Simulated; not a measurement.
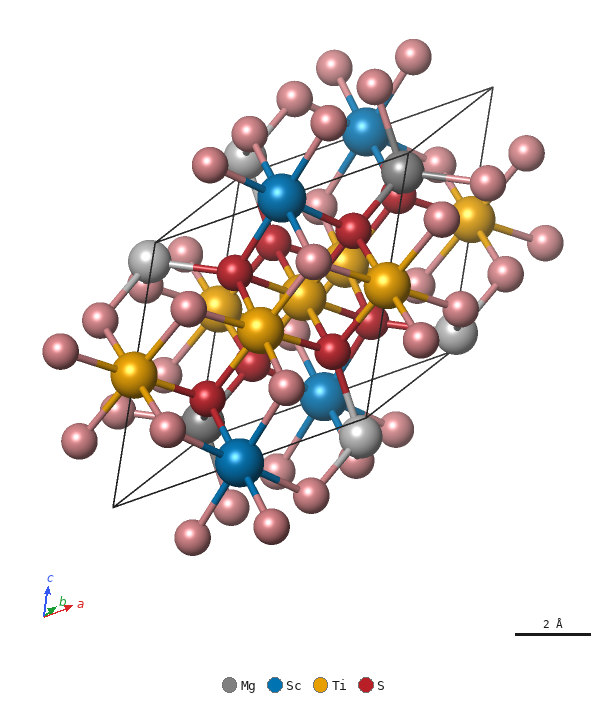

The input geometry (ball-and-stick view of the reduced cell, seen slightly off an axis; neighbours outside the cell are drawn fainter).

## Field-gradient calculation, with input and output: Mg$_{2}$ScTi$_{3}$S$_{8}$ (part 1 of 2)

Mg$_{2}$ScTi$_{3}$S$_{8}$ (14 atoms in the cell), computed with DFT, PBE, plane waves, PAW, spin-polarised.

The structure derives from a Materials Project entry. Figures and captions count atoms from 1; the log counts them from 0 in places.

### Output
```
Engine: dft, x86_64-unknown-linux-gnu
Pseudopotentials: kind: paw
Pseudopotential: Mg, paw, valence charge 10, recommended cutoff 420 eV (normal), Mg.paw
Pseudopotential: Sc, paw, valence charge 11, recommended cutoff 420 eV (normal), Sc.paw
Pseudopotential: Ti, paw, valence charge 12, recommended cutoff 420 eV (normal), Ti.paw
Pseudopotential: S, paw, valence charge 6, recommended cutoff 420 eV (normal), S.paw
Functional definition: PBE
  parameter kappa = 0.804
  parameter beta = 0.06672455060314922
  exchange = pbe_x(kappa = kappa, mu = beta*pi^2/3)
  correlation = pbe_c(beta = beta)
Crystal: 14 atoms, lattice volume = 284.254 Å³
Basis set: ecut = 420 eV, 5631 PW (Γ), exchange–correlation on 100×100×100 points (8 copies of the dense FFT grid, shifted against one another)
Bands: 73, of which v1, the nominal top of the filled ones, is band 58 counted from 1 (57 counted from 0)
Symmetry: 4 space group operations
Space group: C2/m (ITA 12), of the structure as read, at distance tolerance 6.6e-5 Å
Magnetic group: BNS 12.58 (UNI 65), of the structure as read, at distance tolerance 6.6e-5 Å
k-points: 68 of 216
Non-local potential: Mg, projectors of the file, l = 0: 3, l = 1: 2, l = 2: 1
Non-local potential: Sc, projectors of the file, l = 0: 3, l = 1: 2, l = 2: 3, l = 3: 1
Non-local potential: Ti, projectors of the file, l = 0: 3, l = 1: 2, l = 2: 3, l = 3: 1
Non-local potential: S, projectors of the file, l = 0: 2, l = 1: 2, l = 2: 2
PAW form: soft (Blöchl's): semilocal exchange-correlation on the pseudo side does not see the compensation charge
PAW one-centre angular grid: Mg, 110 points (default); XC on 64 Gauss nodes
PAW one-centre angular grid: Sc, 590 points (default); XC on 64 Gauss nodes
PAW one-centre angular grid: Ti, 590 points (default); XC on 64 Gauss nodes
PAW one-centre angular grid: S, 110 points (default); XC on 64 Gauss nodes
Initial density: superposition of atomic densities (chi_scale 0.1, normalization cell, long waves kept (reshape's long-wave potential 0.01 eV rms))
Starting moments: Σ|m| = 3 μB on 3 of 14 sites
Initial wavefunctions: pseudopotential atomic-orbital guess
Functional: x = pbe(κ = 0.804, μ = 0.2195149727645171), c = pbe(β = 0.06672455060314922)
spin=Collinear: DOS-adaptive Kerker preconditioning applied to the charge; magnetization (m = ρ↑ − ρ↓) channel mixes plain (no charge-response kernel on spin).
SCF iter   1: F=—  HF=-20720.516614 eV  |F-HF|=—  |Δ(HF+E_count)|=         —  Δρ=2.17e-2 (↑1.99e-2 ↓2.17e-2)  dr2=7.51e0  dr2_m=2.16e-1  M=1.972 μB ∫|m|=2.184 μB  β_m=0.30  ethr=3.10e-3  ⟨swp⟩=6.3  Hψ=38694  notcnv=0
Mixer restart at iter 1: flushing history
SCF iter   2: F=—  HF=-20719.905042 eV  |F-HF|=—  |Δ(HF+E_count)|=   6.12e-1  Δρ=1.49e-2 (↑1.33e-2 ↓1.49e-2)  dr2=4.17e0  dr2_m=4.72e-2  M=2.380 μB ∫|m|=2.593 μB  β_m=0.56  ethr=3.10e-3  ⟨swp⟩=2.2  Hψ=12752  notcnv=0  defer=74
SCF iter   3: F=—  HF=-20719.526180 eV  |F-HF|=—  |Δ(HF+E_count)|=   3.79e-1  Δρ=6.18e-3 (↑6.18e-3 ↓6.01e-3)  dr2=1.35e0  dr2_m=4.99e-3  M=2.672 μB ∫|m|=2.926 μB  β_m=0.66  ethr=3.10e-3  ⟨swp⟩=3.2  Hψ=15881  notcnv=0  defer=113
SCF iter   4: F=—  HF=-20719.235401 eV  |F-HF|=—  |Δ(HF+E_count)|=   2.91e-1  Δρ=2.80e-3 (↑2.80e-3 ↓2.68e-3)  dr2=1.74e-1  dr2_m=7.12e-4  M=2.824 μB ∫|m|=3.125 μB  β_m=0.83  ethr=1.18e-3  ⟨swp⟩=3.0  Hψ=16000  notcnv=0  defer=220
SCF iter   5: F=—  HF=-20719.300448 eV  |F-HF|=—  |Δ(HF+E_count)|=   6.50e-2  Δρ=1.23e-3 (↑1.23e-3 ↓1.03e-3)  dr2=2.79e-2  dr2_m=4.46e-4  M=2.770 μB ∫|m|=3.071 μB  β_m=0.91  ethr=1.52e-4  ⟨swp⟩=2.2  Hψ=15459  notcnv=0  defer=253
SCF iter   6: F=—  HF=-20719.310928 eV  |F-HF|=—  |Δ(HF+E_count)|=   1.05e-2  Δρ=4.45e-4 (↑3.74e-4 ↓4.45e-4)  dr2=3.66e-3  dr2_m=5.73e-5  M=2.756 μB ∫|m|=3.047 μB  β_m=0.96  ethr=2.43e-5  ⟨swp⟩=2.0  Hψ=15262  notcnv=0  defer=254
SCF iter   7: F=—  HF=-20719.313994 eV  |F-HF|=—  |Δ(HF+E_count)|=   3.07e-3  Δρ=1.89e-4 (↑1.89e-4 ↓1.55e-4)  dr2=3.73e-4  dr2_m=2.03e-5  M=2.752 μB ∫|m|=3.037 μB  β_m=0.98  ethr=3.18e-6  ⟨swp⟩=2.0  Hψ=13594  notcnv=0  defer=254
SCF iter   8: F=—  HF=-20719.314565 eV  |F-HF|=—  |Δ(HF+E_count)|=   5.71e-4  Δρ=1.00e-4 (↑1.00e-4 ↓5.41e-5)  dr2=6.00e-5  dr2_m=6.03e-6  M=2.743 μB ∫|m|=3.025 μB  β_m=0.99  ethr=3.25e-7  ⟨swp⟩=2.0  Hψ=17881  notcnv=0  defer=256
SCF iter   9: F=—  HF=-20719.314537 eV  |F-HF|=—  |Δ(HF+E_count)|=   2.82e-5  Δρ=7.38e-5 (↑7.38e-5 ↓2.29e-5)  dr2=2.67e-5  dr2_m=2.89e-6  M=2.742 μB ∫|m|=3.022 μB  β_m=0.89  ethr=5.21e-8  ⟨swp⟩=2.0  Hψ=17831  notcnv=0  defer=259
SCF iter  10: F=—  HF=-20719.314544 eV  |F-HF|=—  |Δ(HF+E_count)|=   6.73e-6  Δρ=1.56e-5 (↑1.56e-5 ↓1.38e-5)  dr2=3.28e-6  dr2_m=1.36e-7  M=2.742 μB ∫|m|=3.022 μB  β_m=0.94  ethr=2.32e-8  ⟨swp⟩=2.0  Hψ=17587  notcnv=0  defer=258
SCF iter  11: F=—  HF=-20719.314545 eV  |F-HF|=—  |Δ(HF+E_count)|=   1.66e-6  Δρ=8.27e-6 (↑8.27e-6 ↓5.02e-6)  dr2=8.12e-7  dr2_m=4.66e-8  M=2.742 μB ∫|m|=3.022 μB  β_m=0.97  ethr=2.85e-9  ⟨swp⟩=2.0  Hψ=17755  notcnv=0  defer=258
SCF iter  12: F=—  HF=-20719.314546 eV  |F-HF|=—  |Δ(HF+E_count)|=   3.98e-7  Δρ=5.95e-6 (↑5.95e-6 ↓2.29e-6)  dr2=3.73e-7  dr2_m=1.80e-8  M=2.742 μB ∫|m|=3.022 μB  β_m=0.99  ethr=7.06e-10  ⟨swp⟩=2.0  Hψ=13275  notcnv=0  defer=258
SCF iter  13: F=—  HF=-20719.314546 eV  |F-HF|=—  |Δ(HF+E_count)|=   3.24e-8  Δρ=4.03e-6 (↑4.03e-6 ↓1.10e-6)  dr2=9.67e-8  dr2_m=1.08e-8  M=2.742 μB ∫|m|=3.022 μB  β_m=0.99  ethr=3.24e-10  ⟨swp⟩=2.0  Hψ=15636  notcnv=0  defer=258
SCF iter  14: F=—  HF=-20719.314546 eV  |F-HF|=—  |Δ(HF+E_count)|=   3.29e-8  Δρ=2.93e-6 (↑2.93e-6 ↓5.43e-7)  dr2=5.54e-8  dr2_m=5.12e-9  M=2.742 μB ∫|m|=3.022 μB  β_m=1.00  ethr=8.41e-11  ⟨swp⟩=2.0  Hψ=12857  notcnv=0  defer=258
SCF iter  15: F=—  HF=-20719.314546 eV  |F-HF|=—  |Δ(HF+E_count)|=   1.28e-9  Δρ=1.20e-6 (↑1.20e-6 ↓3.74e-7)  dr2=8.71e-9  dr2_m=8.74e-10  M=2.742 μB ∫|m|=3.022 μB  β_m=1.00  ethr=4.82e-11  ⟨swp⟩=2.1  Hψ=16365  notcnv=0  defer=258
SCF iter  16: F=—  HF=-20719.314546 eV  |F-HF|=—  |Δ(HF+E_count)|=   4.03e-9  Δρ=3.21e-6 (↑3.21e-6 ↓3.33e-7)  dr2=7.53e-8  dr2_m=5.65e-9  M=2.742 μB ∫|m|=3.022 μB  β_m=1.00  ethr=7.57e-12  ⟨swp⟩=8.4  Hψ=33665  notcnv=0
SCF iter  17: F=-20719.314546 eV  HF=-20719.314546 eV  |F-HF|=1.16e-9  |Δ(HF+E_count)|=   2.35e-9  Δρ=4.23e-7 (↑4.23e-7 ↓8.71e-8)  dr2=1.38e-9  dr2_m=9.66e-11  M=2.742 μB ∫|m|=3.022 μB  ethr=7.57e-12  ⟨swp⟩=2.1  Hψ=18372  notcnv=0
SCF 1 converged in 17 iterations: F = -20719.314546 eV  dr2 = 1.38e-9
  greatest PAW one-centre occupation: 1.000 electrons in one spin orbital (limit 2), on the Mg atom at site 1 (counted from 0), in its partial waves of l = 0
```

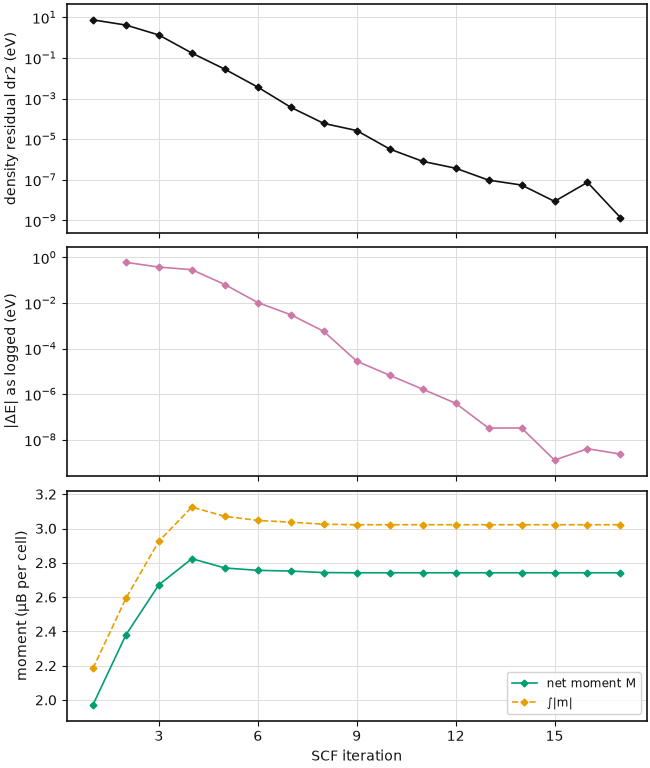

Convergence of the self-consistent field: density residual dr2, size of the energy change and magnetic moment against the SCF iteration. The residual comes down, with one marked jump up, by a factor of about 9, at step 16. The net moment goes from 2.0 to 2.7 μB per cell.

```
the search or the solves at the SCF's close seem to have found levels that the self-consistency loop had missed (the run counts 1). By its estimate they hold under 1e-12 electrons; where the run keeps them, the occupations were computed again with them
SCF converged after 17 iterations
Magnetization: 2.7418 μB (58.8709 up, 56.1291 down)
Absolute magnetization: 3.0230 μB (∫|ρ↑−ρ↓|, with the PAW one-centre terms)
Spin contamination: 0.0274 ħ² per cell (⟨S²⟩ above its minimum at these occupations)
Per-site moments (μB) at R_I (Å): [(0.012597378246944615, 0.9987191827795716), (0.012597378246944707, 0.9987191827795716), (0.052066347627060576, 1.0619734176866884), (0.6606230918187859, 1.0271753136271529), (0.6658175368834878, 1.028116976528084), (0.6606230918187859, 1.0271753136271529), (-0.008140153439993336, 1.007692257552053), (-0.00877249277570167, 0.9987191827795716), (-0.008772492775701655, 0.9987191827795716), (-0.008571617393279786, 1.0001472716706907), (-0.008772492775701668, 0.9987191827795716), (-0.00857161739327978, 1.0001472716706903), (-0.008140153439993338, 1.007692257552053), (-0.008772492775701782, 0.9987191827795716)]
Free energy (F): -20719.314546 eV
Harris-Foulkes:  -20719.314546 eV  (|F-HF|=1.16e-9)
Internal energy: -20719.240872 eV  (E = F + TS)
E sigma→0 (E₀):  -20719.277709 eV
Entropy (-TS):   -0.073674 eV (-5.262 meV/atom)
Fermi energy:    7.928156 eV
--- Per-component energies (eV) ---
  E_band       = -1538.885400
  E_kinetic    = 2089.164548
  E_local      = -8942.748231  (includes V_loc(G=0)·N_el)
  E_nonlocal   = 520.246546
  E_hartree    = 3395.688739
  E_xc         = -1237.837461
  E_vxc        = -1277.427559  (∫ρ·V_xc dr)
  E_paw        = -9483.217348  (= ΣΔE_a)
  E_vpaw       = -719.498145  (= ΣTr[D̂ρ^β])
  E_aug_tail   = 0.000388  (compensation charges beyond the density's cutoff)
  E_ewald      = -7060.538053
  E_smearing   = -0.073674  (= −TS)
  E_closure    = 0.000000  (closes the sum)
  Σ components = -20719.314546   (vs F -20719.314546, Δ=0.00e0)
--- Forces (eV/Å), atoms counted from 1 ---
  atom   1  Mg     0.01018407    -0.00000000     0.00560244
  atom   2  Mg    -0.01018407     0.00000000    -0.00560244
  atom   3  Sc     0.00000000     0.00000000     0.00000000
  atom   4  Ti     0.00000000     0.00000000    -0.00000000
  atom   5  Ti    -0.00000000     0.00000000     0.00000000
  atom   6  Ti    -0.00000000     0.00000000    -0.00000000
  atom   7  S      0.00718608     0.00000000    -0.00372872
  atom   8  S     -0.01991848     0.01336801    -0.02176370
  atom   9  S     -0.01991848    -0.01336801    -0.02176370
  atom  10  S      0.04149307    -0.00000000    -0.03203667
  atom  11  S      0.01991848     0.01336801     0.02176370
  atom  12  S     -0.04149307     0.00000000     0.03203667
  atom  13  S     -0.00718608    -0.00000000     0.00372872
  atom  14  S      0.01991848    -0.01336801     0.02176370
  max |Σ_I F_I| component: 1.04e-17 eV/Å
--- Stress (GPa, compression-positive) ---
        0.064246       0.000000       0.057384
        0.000000       0.162920      -0.000000
        0.057384      -0.000000       0.227395
  P = ⅓ Tr σ = 0.1515 GPa (1.515 kbar)
```

Cost: the run behind this (14 atoms in its input) needed 5.5 min on one thread of Intel Xeon Platinum 8259CL (Skylake/Cascade Lake), with a peak memory of 2 GiB. Command: `dft run input.yaml --threads 1 --pin off --max-ram 3072MiB --backend cpu --events-out ev --progress --plain --runs-dir out`. The host was shared, so the time is rough. The program was a development build.
